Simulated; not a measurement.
# Relaxation around Ge on the Al site in AlH₃

Ge on the Al site in AlH₃, a crystal with space group Fd3̄m: neutral, in a supercell of 128 atoms whose total spin moment was set to 1 μB. The atoms were relaxed with LDA.

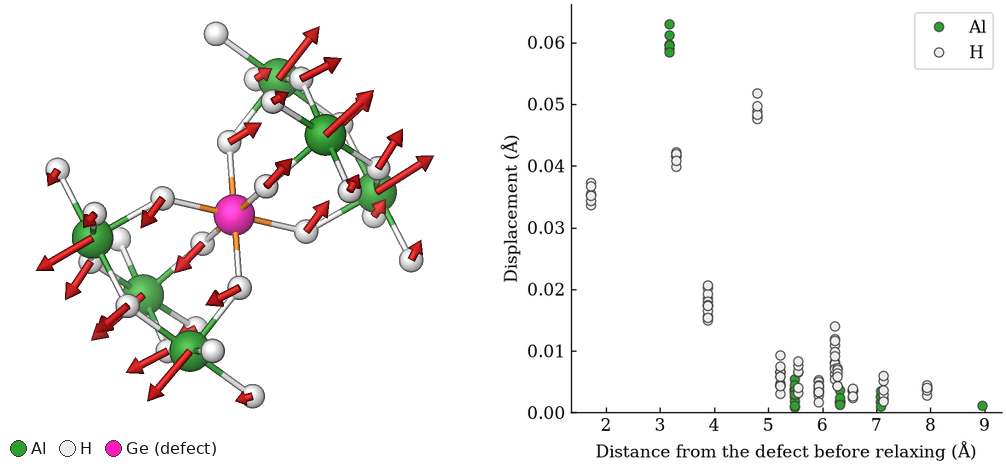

Left: the surroundings of the defect before relaxing, with arrows 24 times as long as the displacements. Right: how far each other atom moves.

The nearest neighbours of the Ge atom are six H. Their distance from it grows from 1.71 to 1.72 Å on average. Most of their motion is sideways. The largest displacement of another atom is 0.06 Å; beyond 6.3 Å, half the shortest distance between a defect and its periodic image, no atom moves by more than 0.01 Å.

Cost of the run (relaxation of atoms, LDA, spin-polarised, Al31GeH96, 128 atoms, k-mesh 1×1×1, cutoff 420 eV): 94 s of wall time on 2 threads of Arm Neoverse V2, shared host.
